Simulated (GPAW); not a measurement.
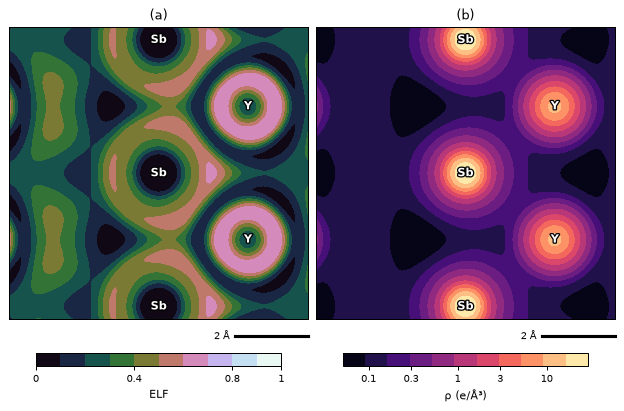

The picture shows: YSb2. (a) ELF; (b) valence electron density on the (110) plane of the conventional cell.

Space group C222; a structure from a database of computed crystals, not necessarily the ambient phase.

The calculation used Kohn-Sham DFT of a periodic cell, RPBE, GPAW PAW data sets (gpaw-data 1.2.1) (GPAW 26.7.0).

The density is the valence pseudo-density of a PAW calculation; it isn't the true density close to the nuclei.

> Read the bonding off the picture.

- The plane passes through Sb and Y nuclei.
- Y–Sb (3.06 Å): ρ at the midpoint is about 0.21 e/Å³; the ELF peaks at about 0.55 in the valence shell of Sb, 1.3 Å from its nucleus, and drops to about 0.15 between the two atoms; no localised pair shows between them.
- Between the atoms the lowest density in this plane is 0.05 e/Å³.
- The features right at Y lie inside the PAW spheres, where the map follows smoothed inner orbitals and isn't to be read closely.

Cost: the RPBE single point behind this (3 atoms in its input) took 2.1 min of wall time on one thread of Arm Neoverse V2. The host was shared, so the time is rough.
